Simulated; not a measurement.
# Charge state −2 of Cs_Al in AlN (P6_3mc), part 2 of 2

Wanted: the geometry of Cs_Al at charge −2 in AlN (P6_3mc), and the states that it brings. We take a cell of 72 host atoms with 1 Al taken out and 1 Cs put in.

Plane-wave PAW DFT, r2SCAN; relaxation and single points of a defect supercell at fixed charge in a uniform background.

So far: The starting structure; Geometry, r2SCAN.

**3. Single point**

Level of this step: plane-wave PAW DFT, r2SCAN; single point of a charged defect supercell on the structure relaxed with r2SCAN; PAW set soft_1.

The relaxed structure is kept and the sampling changed to a 2×2×2 shifted mesh. This run also reports how far each state near the gap is spread.

The sampling is now a 2×2×2 shifted mesh.

Input file qm2.point/input.yaml:

```yaml
crystal:
  checkpoint: "../qm2.relax.run"
  host: checkpoint
total_charge: -2
basis:
  ecutwfc: 500
  xc_grid: 2
hamiltonian:
  xc: r2scan
  pseudopotentials: { kind: paw, paw: { folder: soft_1 } }
kpoints:
  mp_grid: { grid: [2, 2, 2], shift: [0.5, 0.5, 0.5] }
scf:
  occupations: { method: fermi_dirac, width: 0.01 }
  max_iter: 80
output:
  forces: true
  eigenvalues: true
  charged_corrections:
    epsilon: [4.49, 4.49, 4.72]
    static_epsilon: [8.15, 8.15, 9.65]
    defect_position: [0.444444, 0.555556, 0.499602]
  eigenstates: { localisation: true }
  populations: true
checkpoint:
  read: "../qm2.relax.run"
  write: "../qm2.point.run"
  compress: false
  write_wavefunctions: false
  write_every: 100000
```

Started as:

```sh
> dft run input.yaml --threads 4 --pin off --max-ram 15073MiB --backend cpu --events-out ev --progress --plain --runs-dir out
```

Numbers of over 12 decimals in the logs are rounded to 6 here.

Log:

```text
[...]
crystal.checkpoint: the structure is that of <dir>, a `relax` run, at its step 11: its result, under r2scan at a charge of -2 e; 72 atoms read, 0 with a starting moment; crystal.structure_sha256 for this input is
[...]
Crystal: 72 atoms, lattice volume = 748.907 Å³
Basis set: ecut = 500 eV, 18913 PW (Γ), exchange–correlation on 144×144×150 points (8 copies of the dense FFT grid, shifted against one another)
Bands: 220, of which v1, the nominal top of the filled ones, is band 148 counted from 1 (147 counted from 0)
Symmetry: 1 space group operations
[...]
k-points: 4 of 8 (time reversal used)
[...]
SCF iter   6: F=-38540.939805 eV  HF=-38540.939805 eV  |F-HF|=7.01e-9  |Δ(HF+E_count)|=   3.35e-7  Δρ=2.68e-6  dr2=3.96e-8  dr2_τ=4.54e-9  ethr=3.38e-11  ⟨swp⟩=7.8  Hψ=4234  notcnv=0
SCF 1 converged in 6 iterations: F = -38540.939805 eV  dr2 = 3.96e-8
[...]
SCF converged after 6 iterations
Free energy (F): -38540.939805 eV
[...]
Internal energy: -38540.939805 eV  (E = F + TS)
E sigma→0 (E₀):  -38540.939805 eV
Fermi energy:    10.878491 eV
[...]
--- Forces (eV/Å), atoms counted from 1 ---
  atom   1  Al     0.01715665    -0.01768129    -0.02622021
  atom   2  Al    -0.01938270     0.02135430    -0.01711001
  [... 7 atoms left out ...]
  atom  10  Al    -0.03446145     0.00936239     0.00152410
  atom  11  N      0.07073850    -0.05538402     0.06209382
  [... 14 atoms left out ...]
  atom  26  Al    -0.01989908     0.00966272    -0.03085381
  [... 7 atoms left out ...]
  atom  34  Cs    -0.13588080     0.07585207    -0.13636332
  atom  35  N      0.09369884    -0.05073208     0.00409228
  [... 4 atoms left out ...]
  atom  40  N     -0.03825003     0.02241681     0.08913444
  [... 1 atom left out ...]
  atom  42  Al    -0.02561034     0.01533830     0.00164968
  atom  43  N      0.07766425    -0.03257134     0.06213619
  [... 22 atoms left out ...]
  atom  66  Al    -0.02913478     0.00612114    -0.01963852
  [... 6 atoms left out ...]
  max |Σ_I F_I| component: 4.56e-2 eV/Å
[...]
F Makov-Payne    = n/a  (the rows are of the electrons' constant alone; dft place-levels tells what screens the charge)
[...]
--- Band table (eV) ---
[...]
[... further k-points left out ...]
--- Löwdin populations: 72 sites ---
  site symbol       q [e]
     0     Al      1.8756
     1     Al      1.9237
  [... 7 atoms left out ...]
     9     Al      1.9226
    10      N      6.1943
  [... 14 atoms left out ...]
    25     Al      1.9237
  [... 7 atoms left out ...]
    33     Cs      7.6807
    34      N      6.1967
  [... 4 atoms left out ...]
    39      N      6.1596
  [... 1 atom left out ...]
    41     Al      1.9226
    42      N      6.1943
  [... 22 atoms left out ...]
    65     Al      1.9237
  [... 6 atoms left out ...]
  spilling = 0.009381 (of n_electrons = 296.000000)
```

Run time: 76 s. Hardware: 4 threads of Arm Neoverse V1, shared host; peak memory 4 GiB.

Reading the cycles: dr2 is the Hartree energy of the density residual (eV), the measure of convergence; HF is the Harris–Foulkes estimate of the energy, which meets the free energy F at convergence.

Under r2SCAN at a 2×2×2 shifted mesh the largest force component on this structure is 0.14 eV/Å, so it isn't at rest in these settings.

States next to the filling edge at the first k-point, on the run's own zero (eigenstates.tsv). The participation number counts the atoms that a state is spread over, of 72; bands count from 0.

| spin | band | energy (eV) | occupation | participation | largest share on | share |
| --- | --- | --- | --- | --- | --- | --- |
| both | 142 | 7.148 | 2.00 | 22.0 | N36 | 0.13 |
| both | 143 | 7.164 | 2.00 | 18.5 | N43 | 0.13 |
| both | 144 | 7.867 | 2.00 | 5.7 | N40 | 0.39 |
| both | 145 | 8.416 | 2.00 | 6.6 | N11 | 0.23 |
| both | 146 | 8.857 | 2.00 | 6.5 | N35 | 0.30 |
| both | 147 | 8.997 | 2.00 | 7.8 | N11 | 0.22 |
| both | 148 | 12.978 | 0.00 | 42.6 | Cs34 | 0.06 |
| both | 149 | 13.217 | 0.00 | 50.4 | Al53 | 0.05 |
| both | 150 | 13.297 | 0.00 | 61.7 | Cs34 | 0.03 |
| both | 151 | 13.371 | 0.00 | 63.6 | Al18 | 0.03 |
| both | 152 | 13.472 | 0.00 | 60.6 | Al22 | 0.04 |

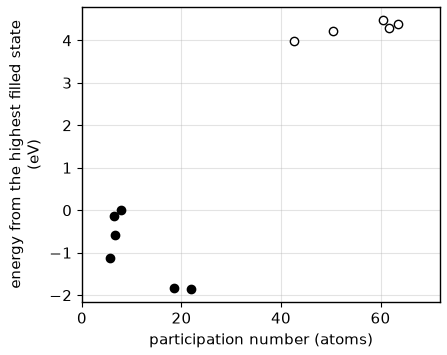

States next to the filling edge at the first k-point: energy against spread. Filled marks are occupied, open marks empty.

Under r2SCAN at the first k-point of a 2×2×2 shifted mesh, the highest filled state is spread over 8 of 72 atoms, and the lowest empty one, 3.98 eV above it, is spread over 43 of 72 atoms.

Valence electrons by atom (Löwdin), nearest atoms first, with the excess over far atoms of the same element, which can also hold differences between inequivalent host sites (the log counts sites from 0):

| atom | distance from the centre (Å) | electrons | excess |
| --- | --- | --- | --- |
| Cs34 | 0.24 | 7.681 | - |
| N11 | 2.37 | 6.194 | 0.106 |
| N43 | 2.38 | 6.194 | 0.106 |
| N35 | 2.38 | 6.197 | 0.109 |
| N40 | 2.78 | 6.160 | 0.072 |
| Al2 | 3.11 | 1.924 | 0.050 |
| Al10 | 3.12 | 1.923 | 0.049 |
| Al42 | 3.12 | 1.923 | 0.049 |

From the caveats of place-levels on the r2SCAN run of this state at a 2×2×2 shifted mesh, each cut to its opening words:

- charge −2: it parts from the run at its places by a charge that spreads by about 1.5 Å along one vector (1.4 Å or more is wide), by its potential at epsilon [4.49, 4.49, [...]
- charge −2: the far atoms show a dipole or second moment of the defect's charge, for which the correction takes or leaves out 0.141 eV: further moments aren't read, and [...]
- charge −2: its displacements don't fall off away from the defect: farther atoms stand 0.04 Å off the host's places

**4. What came out**

| Item | Value |
| --- | --- |
| charge | −2 |
| total moment | none, the run has no spin polarisation |
| energy gained in the first finished relaxation of this state as set up | 17.52 eV, from the randomly displaced start |
| largest displacement from the ideal sites | 0.88 Å |
| neighbours of Cs34 | N 2.46, N 2.48, N 2.48, N 2.55, Al 3.04, Al 3.05, Al 3.05 Å |
| move of Cs34 off its site | 0.24 Å |
| highest filled state at the first k-point | spread over 8 of 72 atoms |
| lowest empty state at the first k-point | 3.98 eV above it, spread over 43 of 72 atoms |

At charge −2 the cell relaxes by 17.52 eV from its start (a figure that depends in part on that start) in its first finished relaxation; after the last one (r2SCAN) atoms stand up to 0.88 Å from the ideal sites; at the first k-point the highest filled state is spread over 8 of 72 atoms and the lowest empty one lies 3.98 eV above it. place-levels (r2SCAN) holds charge −2 at 0 μB, and puts (−1/−2) at 2.39 eV above the valence top, with a gap of 4.88 eV. The energy fell by 17.515 eV from the randomly displaced start; against the sites as typed, N40 ends farthest off, by 0.88 Å, once the mean shift is taken out. Against a neutral run at the same places, place-levels reads the difference in charge as wide (1.49 Å where it is widest against the cell, wide from 1.40 Å); the carrier so read can be that of either run. Limits: r2SCAN makes the gap too small and tends to spread out bound carriers; spin–orbit coupling, which can matter with heavy atoms, is left out; force components of up to 0.14 eV/Å remain in a run at the final settings.

[Logs are printed without paths, hosts, clocks, repeated set-up lines and the standing remarks that a program may print on its own settings, such as how far it seeks lower states.]

[Hosts, paths, dates, database ids (printed as entryN), source tags and the programs' standing remarks are cut or masked in the printed files.]

[A defect's name tells the site on which it was built; relaxed atoms can leave that site.]

[For some hosts the program warned that the k-mesh of the response run may be too coarse for force constants and the static dielectric constant; such warnings are not shown here.]
